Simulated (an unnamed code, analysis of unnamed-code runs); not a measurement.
# Al_i (4-fold void) (+2) in a 56-atom cell of Al2ZnS4 (Fd-3m)

Wanted: the geometry of Al_i (4-fold void) at charge +2 in Al2ZnS4 (Fd-3m), and the states that it brings. We take a cell of 56 host atoms with 1 Al put in.

Calculated with the unnamed code; plane-wave PAW DFT, PBEsol; relaxation and single points of a defect supercell at fixed charge in a uniform background.

## 1. Set-up

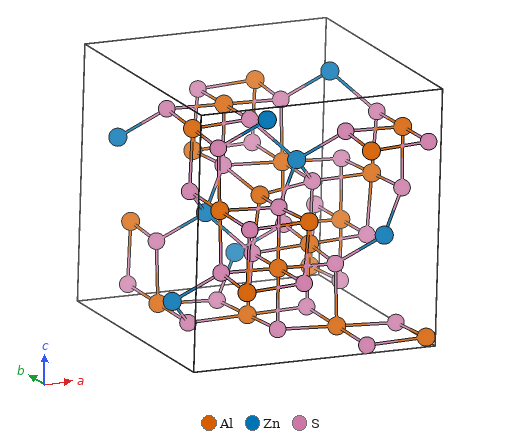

The starting structure, seen slightly off an axis (aluminium orange, zinc blue, sulfur pink). Some periodic images of atoms are drawn too.

The cell holds 57 atoms: 17 Al, 8 Zn and 32 S. Its edges and angles: a = 9.974 Å, b = 9.974 Å, c = 9.974 Å, α = 90.0°, β = 90.0°, γ = 90.0°. It derives from Al2ZnS4 (space group Fd-3m). Nearest the centre at fractional (0.413, 0.125, 0.337): Al57 at 0.00 Å, S47 at 2.22 Å, S25 at 2.22 Å, Zn23 at 2.23 Å, Zn17 at 2.23 Å, S33 at 2.64 Å, S30 at 2.64 Å, Al11 at 2.99 Å. The cell carries charge +2.

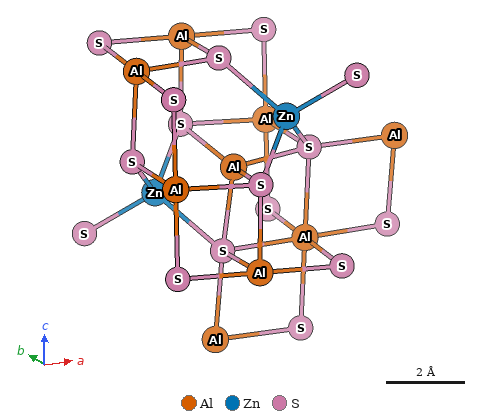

The atoms within 5 Å of the centre.

Screening for the image-charge correction: ε∞ = 6.54, ε0 = 11.04, from a response run on this crystal (DFPT, PBEsol) at that run's own cell.

The cell's shortest repeat is 10.0 Å.

The run is spin-polarised, with the moment locked to 1 μB.

## 2. Geometry, PBEsol

Random displacements of about 0.05 Å break the site symmetry at the start, so that the relaxation can reach a distorted minimum if there is one. Forces are taken at the zone centre alone. The cell holds 2 electrons fewer than the neutral one, with a uniform background that keeps it neutral on the whole. The electron count is odd, so at least one spin is unpaired; this run locks the moment at 1 μB.

Input file qp2_M1.relax_smeared/input.yaml:

```yaml
crystal:
  lattice:
    - [9.9740448, 0.0, 0.0]
    - [0.0, 9.9740448, 0.0]
    - [0.0, 0.0, 9.9740448]
  atoms:
    - { symbol: Al, position: [0.375, 0.375, 0.625] }
    - { symbol: Al, position: [0.375, 0.875, 0.125] }
    - { symbol: Al, position: [0.875, 0.375, 0.125] }
    - { symbol: Al, position: [0.875, 0.875, 0.625] }
    - { symbol: Al, position: [0.375, 0.125, 0.875] }
    - { symbol: Al, position: [0.375, 0.625, 0.375] }
    - { symbol: Al, position: [0.875, 0.125, 0.375] }
    - { symbol: Al, position: [0.875, 0.625, 0.875] }
    - { symbol: Al, position: [0.125, 0.125, 0.625] }
    - { symbol: Al, position: [0.125, 0.625, 0.125] }
    - { symbol: Al, position: [0.625, 0.125, 0.125] }
    - { symbol: Al, position: [0.625, 0.625, 0.625] }
    - { symbol: Al, position: [0.125, 0.375, 0.875] }
    - { symbol: Al, position: [0.125, 0.875, 0.375] }
    - { symbol: Al, position: [0.625, 0.375, 0.375] }
    - { symbol: Al, position: [0.625, 0.875, 0.875] }
    - { symbol: Zn, position: [0.25, 0.25, 0.25] }
    - { symbol: Zn, position: [0.25, 0.75, 0.75] }
    - { symbol: Zn, position: [0.75, 0.25, 0.75] }
    - { symbol: Zn, position: [0.75, 0.75, 0.25] }
    - { symbol: Zn, position: [0.0, 0.0, 0.0] }
    - { symbol: Zn, position: [0.0, 0.5, 0.5] }
    - { symbol: Zn, position: [0.5, 0.0, 0.5] }
    - { symbol: Zn, position: [0.5, 0.5, 0.0] }
    - { symbol: S, position: [0.38406687, 0.11593313, 0.11593313] }
    - { symbol: S, position: [0.38406687, 0.61593313, 0.61593313] }
    - { symbol: S, position: [0.88406687, 0.11593313, 0.61593313] }
    - { symbol: S, position: [0.88406687, 0.61593313, 0.11593313] }
    - { symbol: S, position: [0.36593313, 0.36593313, 0.86593313] }
    - { symbol: S, position: [0.36593313, 0.86593313, 0.36593313] }
    - { symbol: S, position: [0.86593313, 0.36593313, 0.36593313] }
    - { symbol: S, position: [0.86593313, 0.86593313, 0.86593313] }
    - { symbol: S, position: [0.38406687, 0.38406687, 0.38406687] }
    - { symbol: S, position: [0.38406687, 0.88406687, 0.88406687] }
    - { symbol: S, position: [0.88406687, 0.38406687, 0.88406687] }
    - { symbol: S, position: [0.88406687, 0.88406687, 0.38406687] }
    - { symbol: S, position: [0.36593313, 0.13406687, 0.63406687] }
    - { symbol: S, position: [0.36593313, 0.63406687, 0.13406687] }
    - { symbol: S, position: [0.86593313, 0.13406687, 0.13406687] }
    - { symbol: S, position: [0.86593313, 0.63406687, 0.63406687] }
    - { symbol: S, position: [0.13406687, 0.36593313, 0.63406687] }
    - { symbol: S, position: [0.13406687, 0.86593313, 0.13406687] }
    - { symbol: S, position: [0.63406687, 0.36593313, 0.13406687] }
    - { symbol: S, position: [0.63406687, 0.86593313, 0.63406687] }
    - { symbol: S, position: [0.13406687, 0.13406687, 0.86593313] }
    - { symbol: S, position: [0.13406687, 0.63406687, 0.36593313] }
    - { symbol: S, position: [0.63406687, 0.13406687, 0.36593313] }
    - { symbol: S, position: [0.63406687, 0.63406687, 0.86593313] }
    - { symbol: S, position: [0.11593313, 0.38406687, 0.11593313] }
    - { symbol: S, position: [0.11593313, 0.88406687, 0.61593313] }
    - { symbol: S, position: [0.61593313, 0.38406687, 0.61593313] }
    - { symbol: S, position: [0.61593313, 0.88406687, 0.11593313] }
    - { symbol: S, position: [0.11593313, 0.11593313, 0.38406687] }
    - { symbol: S, position: [0.11593313, 0.61593313, 0.88406687] }
    - { symbol: S, position: [0.61593313, 0.11593313, 0.88406687] }
    - { symbol: S, position: [0.61593313, 0.61593313, 0.38406687] }
    - { symbol: Al, position: [0.413281, 0.125, 0.336719] }
  host:
    repeats: [1, 1, 1]
    atoms:
      - { symbol: Al, position: [0.375, 0.375, 0.625] }
      - { symbol: Al, position: [0.375, 0.875, 0.125] }
      # ... 54 more atoms of the perfect host
total_charge: 2
basis:
  ecutwfc: 420
  xc_grid: 2
hamiltonian:
  xc: pbesol
kpoints:
  mp_grid: { grid: [1, 1, 1] }
magnetization:
  spin_polarized: true
  initial_magnetization: 1
  spin_locking: { lock_magnetization: hard }
scf:
  occupations: { method: fermi_dirac, width: 0.01 }
  max_iter: 60
output:
  forces: true
  charged_corrections:
    epsilon: 6.54
    static_epsilon: 11.04
    defect_position: [0.413281, 0.125, 0.336719]
relax:
  f_tol: 0.01
  max_steps: 80
  random_displacement: { amplitude: 0.05, seed: 640 }
checkpoint:
  write: "../qp2_M1.relax_smeared.run"
  compress: false
  write_wavefunctions: true
  write_every: 100000
```

Run with:

```sh
dft run input.yaml --threads 4 --pin off --max-ram 7536MiB --backend cpu --events-out ev --progress --plain --runs-dir out
```

Numbers of over 12 decimals in the logs are rounded to 6 here.

Log:

```text
[... repeated set-up lines and file paths are left out, and long positions are rounded to six places ...]
Engine: dft, aarch64-unknown-linux-gnu
Pseudopotentials: kind: paw
Pseudopotential: Al, paw, valence charge 3, recommended cutoff 420 eV (normal), Al.paw
Pseudopotential: Zn, paw, valence charge 12, recommended cutoff 420 eV (normal), Zn.paw
Pseudopotential: S, paw, valence charge 6, recommended cutoff 420 eV (normal), S.paw
Functional definition: PBEsol
  exchange = pbesol_x
  correlation = pbesol_c
Crystal: 57 atoms, lattice volume = 992.234 Å³
Basis set: ecut = 420 eV, 19381 PW (Γ), exchange–correlation on 144×144×144 points (8 copies of the dense FFT grid, shifted against one another)
Bands: 226, of which v1, the nominal top of the filled ones, is band 169 counted from 1 (168 counted from 0)
Symmetry: 1 space group operations
k-points: 1
Non-local potential: Al, projectors of the file, l = 0: 2, l = 1: 2, l = 2: 1
Non-local potential: Zn, projectors of the file, l = 0: 2, l = 1: 2, l = 2: 3, l = 3: 1
Non-local potential: S, projectors of the file, l = 0: 2, l = 1: 2, l = 2: 2
PAW form: soft (Blöchl's): semilocal exchange-correlation on the pseudo side does not see the compensation charge
PAW frozen core: Al, regenerated for the run's functional, and the local potential with it (the file was generated under x = pbe(κ = 0.804, μ = 0.219515), c = pbe(β = 0.066725))
PAW frozen core: Zn, regenerated for the run's functional, and the local potential with it (the file was generated under x = pbe(κ = 0.804, μ = 0.219515), c = pbe(β = 0.066725))
PAW frozen core: S, regenerated for the run's functional, and the local potential with it (the file was generated under x = pbe(κ = 0.804, μ = 0.219515), c = pbe(β = 0.066725))
PAW one-centre angular grid: Al, 110 points (default); XC on 64 Gauss nodes
PAW one-centre angular grid: Zn, 590 points (default); XC on 64 Gauss nodes
PAW one-centre angular grid: S, 110 points (default); XC on 64 Gauss nodes
Initial density: superposition of atomic densities (chi_scale 0.1, normalization cell, long waves kept (reshape's long-wave potential 0.14 eV rms))
Starting moments: Σ|m| = 1 μB on 57 of 57 sites
Initial wavefunctions: pseudopotential atomic-orbital guess
Functional: x = pbesol(κ = 0.804, μ = 0.123457), c = pbesol(β = 0.046)
SCF iter   1: F=—  HF=-63558.654908 eV  |F-HF|=—  |Δ(HF+E_count)|=         —  Δρ=2.87e-2 (↑2.78e-2 ↓2.87e-2)  dr2=2.48e1  dr2_m=2.77e-2  M=1.000 μB ∫|m|=1.006 μB  β_m=0.30  ethr=3.10e-3  ⟨swp⟩=8.0  Hψ=2114  notcnv=0  defer=49
preconditioner: auto → Resta (q_TF=auto, 2.279 Å⁻¹)  ε∞=4.6  [insulator: Δε(μ)=1.054 eV  Ē_g=11.340 eV  σ=0.010 eV  W_gap=1.00  n_scr=202 (ndim 8)  ℏωp=21.6 eV  f_vac=0.000  D(μ)=0.00/eV (n_scr^D=0)  ε∞_Penn≈4.6]
spin=Collinear: Resta preconditioning applied to the charge; magnetization (m = ρ↑ − ρ↓) channel mixes plain (no charge-response kernel on spin).
SCF iter   2: F=—  HF=-63553.299005 eV  |F-HF|=—  |Δ(HF+E_count)|=    5.36e0  Δρ=1.66e-2 (↑1.61e-2 ↓1.66e-2)  dr2=9.39e0  dr2_m=1.39e-2  M=1.000 μB ∫|m|=1.013 μB  β_m=0.48  ethr=3.10e-3  ⟨swp⟩=2.0  Hψ=802  notcnv=0  defer=106
SCF iter   3: F=—  HF=-63550.377601 eV  |F-HF|=—  |Δ(HF+E_count)|=    2.92e0  Δρ=6.08e-3 (↑5.92e-3 ↓6.08e-3)  dr2=1.22e0  dr2_m=1.68e-3  M=1.000 μB ∫|m|=1.050 μB  β_m=0.52  ethr=2.78e-3  ⟨swp⟩=2.0  Hψ=534  notcnv=0  defer=106
SCF iter   4: F=—  HF=-63550.164450 eV  |F-HF|=—  |Δ(HF+E_count)|=   2.13e-1  Δρ=2.40e-3 (↑2.36e-3 ↓2.40e-3)  dr2=1.34e-1  dr2_m=1.07e-4  M=1.000 μB ∫|m|=1.078 μB  β_m=0.76  ethr=3.61e-4  ⟨swp⟩=2.0  Hψ=802  notcnv=0  defer=106
SCF iter   5: F=—  HF=-63550.200115 eV  |F-HF|=—  |Δ(HF+E_count)|=   3.57e-2  Δρ=7.22e-4 (↑6.92e-4 ↓7.22e-4)  dr2=1.48e-2  dr2_m=5.64e-6  M=1.000 μB ∫|m|=1.088 μB  β_m=0.70  ethr=3.99e-5  ⟨swp⟩=3.0  Hψ=630  notcnv=0  defer=106
SCF iter   6: F=—  HF=-63550.198349 eV  |F-HF|=—  |Δ(HF+E_count)|=   1.77e-3  Δρ=4.56e-4 (↑4.47e-4 ↓4.56e-4)  dr2=5.09e-3  dr2_m=1.07e-6  M=1.000 μB ∫|m|=1.090 μB  β_m=0.57  ethr=4.39e-6  ⟨swp⟩=2.0  Hψ=802  notcnv=0  defer=106
SCF iter   7: F=—  HF=-63550.196446 eV  |F-HF|=—  |Δ(HF+E_count)|=   1.90e-3  Δρ=1.18e-4 (↑1.18e-4 ↓1.18e-4)  dr2=6.02e-4  dr2_m=1.61e-7  M=1.000 μB ∫|m|=1.090 μB  β_m=0.78  ethr=1.51e-6  ⟨swp⟩=2.0  Hψ=628  notcnv=0  defer=106
SCF iter   8: F=—  HF=-63550.197724 eV  |F-HF|=—  |Δ(HF+E_count)|=   1.28e-3  Δρ=2.92e-5 (↑2.89e-5 ↓2.92e-5)  dr2=5.66e-5  dr2_m=8.97e-9  M=1.000 μB ∫|m|=1.090 μB  β_m=0.83  ethr=1.79e-7  ⟨swp⟩=2.0  Hψ=602  notcnv=0  defer=106
SCF iter   9: F=—  HF=-63550.197766 eV  |F-HF|=—  |Δ(HF+E_count)|=   4.15e-5  Δρ=1.90e-5 (↑1.88e-5 ↓1.90e-5)  dr2=9.02e-6  dr2_m=2.55e-9  M=1.000 μB ∫|m|=1.090 μB  β_m=0.83  ethr=1.68e-8  ⟨swp⟩=2.0  Hψ=619  notcnv=0  defer=106
SCF iter  10: F=—  HF=-63550.197770 eV  |F-HF|=—  |Δ(HF+E_count)|=   4.27e-6  Δρ=1.48e-5 (↑1.47e-5 ↓1.48e-5)  dr2=5.09e-6  dr2_m=1.08e-9  M=1.000 μB ∫|m|=1.090 μB  β_m=0.65  ethr=7.42e-10  ⟨swp⟩=4.0  Hψ=1387  notcnv=0
SCF iter  11: F=-63550.197768 eV  HF=-63550.197768 eV  |F-HF|=1.18e-8  |Δ(HF+E_count)|=   2.44e-6  Δρ=2.69e-6 (↑2.69e-6 ↓2.68e-6)  dr2=2.18e-7  dr2_m=2.97e-10  M=1.000 μB ∫|m|=1.090 μB  ethr=7.42e-10  ⟨swp⟩=2.0  Hψ=1237  notcnv=0
SCF 1 converged in 11 iterations: F = -63550.197768 eV  dr2 = 2.18e-7
  greatest PAW one-centre occupation: 0.985 electrons in one spin orbital (limit 2), on the Zn atom at site 16 (counted from 0), in its partial waves of l = 2
relax step   1: F+E_penalty+E_count = -63550.19776767 eV  Δ(F+E_penalty+E_count) = +0.000e0 eV  max|allowed force component| = 2.461e0 eV/Å  Δτ_max = 0.0000 Å  (11 SCF iters, dr2 threshold 2.50e-6 eV, accepted)
[... the SCF cycles and remarks between the steps are left out from here to the last step ...]
relax step   2: F+E_penalty+E_count = -63551.76320230 eV  Δ(F+E_penalty+E_count) = -1.565e0 eV  max|allowed force component| = 1.352e0 eV/Å  Δτ_max = 0.1462 Å  (6 SCF iters, dr2 threshold 1.00e-4 eV, accepted)
relax step   3: F+E_penalty+E_count = -63552.42114120 eV  Δ(F+E_penalty+E_count) = -6.579e-1 eV  max|allowed force component| = 5.314e-1 eV/Å  Δτ_max = 0.2000 Å  (6 SCF iters, dr2 threshold 1.00e-4 eV, accepted)
relax step   4: F+E_penalty+E_count = -63552.54930667 eV  Δ(F+E_penalty+E_count) = -1.282e-1 eV  max|allowed force component| = 6.164e-2 eV/Å  Δτ_max = 0.2000 Å  (6 SCF iters, dr2 threshold 4.37e-5 eV, accepted)
relax step   5: F+E_penalty+E_count = -63552.55289434 eV  Δ(F+E_penalty+E_count) = -3.588e-3 eV  max|allowed force component| = 5.615e-3 eV/Å  Δτ_max = 0.0206 Å  (6 SCF iters, dr2 threshold 2.37e-7 eV, accepted)
iter 1 solved again at ethr=4.55e-11 eV; its pass at ethr=3.10e-3 eV (dr2=1.53e-7 eV) is discarded
SCF iter   1: F=—  HF=-63552.552894 eV  |F-HF|=—  |Δ(HF+E_count)|=         —  Δρ=2.20e-6 (↑2.20e-6 ↓2.13e-6)  dr2=1.53e-7  dr2_m=5.47e-10  M=1.000 μB ∫|m|=1.097 μB  β_m=0.30  ethr=4.55e-11  ⟨swp⟩=1.0  Hψ=1254  notcnv=0  defer=106
iter 2 did not close the SCF: its close was put off for a magnetic moment that had not settled (scf_convergence_deferred on its scf_iter line)
SCF iter   2: F=-63552.552894 eV  HF=-63552.552894 eV  |F-HF|=2.39e-9  |Δ(HF+E_count)|=   2.10e-8  Δρ=1.34e-6 (↑1.34e-6 ↓1.34e-6)  dr2=6.96e-8  dr2_m=3.42e-10  M=1.000 μB ∫|m|=1.097 μB  β_m=0.42  ethr=2.97e-11  ⟨swp⟩=2.0  Hψ=1199  notcnv=0
SCF iter   3: F=-63552.552894 eV  HF=-63552.552894 eV  |F-HF|=7.28e-12  |Δ(HF+E_count)|=   4.07e-9  Δρ=7.57e-7 (↑7.57e-7 ↓7.54e-7)  dr2=2.33e-8  dr2_m=1.09e-10  M=1.000 μB ∫|m|=1.097 μB  ethr=2.07e-11  ⟨swp⟩=2.0  Hψ=926  notcnv=0
SCF 6 converged in 3 iterations: F = -63552.552894 eV  dr2 = 2.33e-8
relax step   6: F+E_penalty+E_count = -63552.55289441 eV  Δ(F+E_penalty+E_count) = -7.158e-8 eV  max|allowed force component| = 5.677e-3 eV/Å  Δτ_max = 0.0000 Å  (3 SCF iters, accepted)
NSCF: frozen V_eff on 1 k-points
the band table was solved once a step of the walk had ended and its energy, with any forces and stress, was formed, with the checks that follow a solve (2155 applications of the Hamiltonian). They found nothing against the state; [...]
SCF converged after 3 iterations
Magnetization: 1.0000 μB (169.0000 up, 168.0000 down)
Absolute magnetization: 1.0989 μB (∫|ρ↑−ρ↓|, with the PAW one-centre terms)
Spin contamination: 0.0008 ħ² per cell (⟨S²⟩ above its minimum at these occupations)
Per-site moments (μB) at R_I (Å): [(0.00260433, 0.977990), (0.00260362, 0.977916), (0.0015332, 0.977384), [... 54 left out ...]
Free energy (F): -63552.552894 eV
Harris-Foulkes:  -63552.552894 eV  (|F-HF|=7.28e-12)
Internal energy: -63552.552894 eV  (E = F + TS)
E sigma→0 (E₀):  -63552.552894 eV
Fermi energy:    7.929368 (↑ 8.295066, ↓ 7.221675) eV
--- Per-component energies (eV) ---
  E_band       = 362.113069
  E_kinetic    = 4920.569244
  E_local      = -20212.588619  (includes V_loc(G=0)·N_el)
  E_nonlocal   = 5989.041893
  E_hartree    = 8394.369942
  E_xc         = -4849.578274
  E_vxc        = -3738.188437  (∫ρ·V_xc dr)
  E_paw        = -40747.707555  (= ΣΔE_a)
  E_vpaw       = -3385.459211  (= ΣTr[D̂ρ^β])
  E_aug_tail   = -0.002841  (compensation charges beyond the density's cutoff)
  E_ewald      = -17055.343266
  E_core_change = 8.686581  (= ΣΔE_core)
  E_smearing   = -0.000000  (= −TS)
  E_closure    = -0.000000  (closes the sum)
  E_deformation_potential = 27.267398  (in the stress; not in F)
  Σ components = -63552.552894   (vs F -63552.552894, Δ=0.00e0)
--- Forces (eV/Å), atoms counted from 1 ---
  atom   1  Al    -0.00010142    -0.00185851    -0.00242805
  atom   2  Al    -0.00038846     0.00096662     0.00290432
  [... 8 atoms left out ...]
  atom  11  Al    -0.00314451    -0.00080336     0.00246044
  [... 5 atoms left out ...]
  atom  17  Zn    -0.00209593     0.00426028    -0.00567682
  [... 5 atoms left out ...]
  atom  23  Zn     0.00488046    -0.00503343     0.00246571
  [... 1 atom left out ...]
  atom  25  S     -0.00220109     0.00349171     0.00391773
  [... 4 atoms left out ...]
  atom  30  S      0.00234276     0.00227835     0.00184580
  [... 2 atoms left out ...]
  atom  33  S     -0.00321404    -0.00348371    -0.00329356
  [... 3 atoms left out ...]
  atom  37  S      0.00290562    -0.00216768    -0.00445063
  [... 9 atoms left out ...]
  atom  47  S     -0.00435800    -0.00316409     0.00163621
  [... 5 atoms left out ...]
  atom  53  S      0.00226331     0.00155657    -0.00295816
  [... 3 atoms left out ...]
  atom  57  Al    -0.00037683     0.00126534     0.00123258
  max |Σ_I F_I| component: 1.11e-5 eV/Å
--- Charged-cell corrections in eV (Makov–Payne, q = +2.000 e, ε = 11.040) ---
  F (periodic)     = -63552.552894  (uncorrected; the corrections below are reported, never added to it)
  E_corr1          = +0.742072  (monopole, q²α_M/2εL)
  F Makov-Payne    = -63551.810822  (F + E_corr1; no measured alignment; for a localised charge, not one spread in a band: unchecked)
  no potential alignment in this run, which stands beside a crystal: run the host's input off dft write-host-input, and read the two finished runs by dft place-levels (neither reads a slab, a wire or a sheet, whose cell leaves a vacuum)
--- Band table (eV) ---
  k-point 0 ↑: bands = ["-7.6237", "-6.8545", "-6.7851", "-6.7659", [... 218 left out ...] "13.6079", "13.6081", "13.7023", "13.7024"]
  k-point 0 ↓: bands = ["-7.6045", "-6.8384", "-6.7773", "-6.7544", [... 218 left out ...] "13.6200", "13.6202", "13.7430", "13.7432"]
--- Relaxed structure (6 steps of the walk, 6 accepted, 0 SCFs on fresh bases) ---
  F+E_penalty+E_count = -63552.55289441 eV   max|allowed force component| = 5.677e-3 eV/Å
  atoms:
    - { symbol: Al, position: [0.375453, 0.378985, 0.628792] }
    - { symbol: Al, position: [0.375445, 0.870646, 0.120419] }
    [... 8 atoms left out ...]
    - { symbol: Al, position: [0.629614, 0.124812, 0.120415] }
    [... 5 atoms left out ...]
    - { symbol: Zn, position: [0.228180, 0.271979, 0.227701] }
    [... 5 atoms left out ...]
    - { symbol: Zn, position: [0.522470, -0.022183, 0.521963] }
    [... 1 atom left out ...]
    - { symbol: S, position: [0.380965, 0.119255, 0.125923] }
    [... 4 atoms left out ...]
    - { symbol: S, position: [0.369897, 0.876120, 0.369081] }
    [... 2 atoms left out ...]
    - { symbol: S, position: [0.381057, 0.373454, 0.380232] }
    [... 3 atoms left out ...]
    - { symbol: S, position: [0.369799, 0.130428, 0.623330] }
    [... 9 atoms left out ...]
    - { symbol: S, position: [0.624157, 0.130363, 0.369076] }
    [... 5 atoms left out ...]
    - { symbol: S, position: [0.126769, 0.119199, 0.380250] }
    [... 3 atoms left out ...]
    - { symbol: Al, position: [0.375572, 0.124640, 0.374344] }
```

The job ended after 49 s (4 threads of Arm Neoverse V2, shared host; peak memory 1.7 GiB; 3.2 min of CPU time).

(Part 1 of 2 ends here.)

[Logs are printed without paths, hosts, clocks, repeated set-up lines and the standing remarks that a program may print on its own settings, such as how far it seeks lower states.]

[Hosts, paths, dates, database ids (printed as entryN), source tags and the programs' standing remarks are cut or masked in the printed files.]

[A defect's name tells the site on which it was built; relaxed atoms can leave that site.]

[For some hosts the program warned that the k-mesh of the response run may be too coarse for force constants and the static dielectric constant; such warnings are not shown here.]
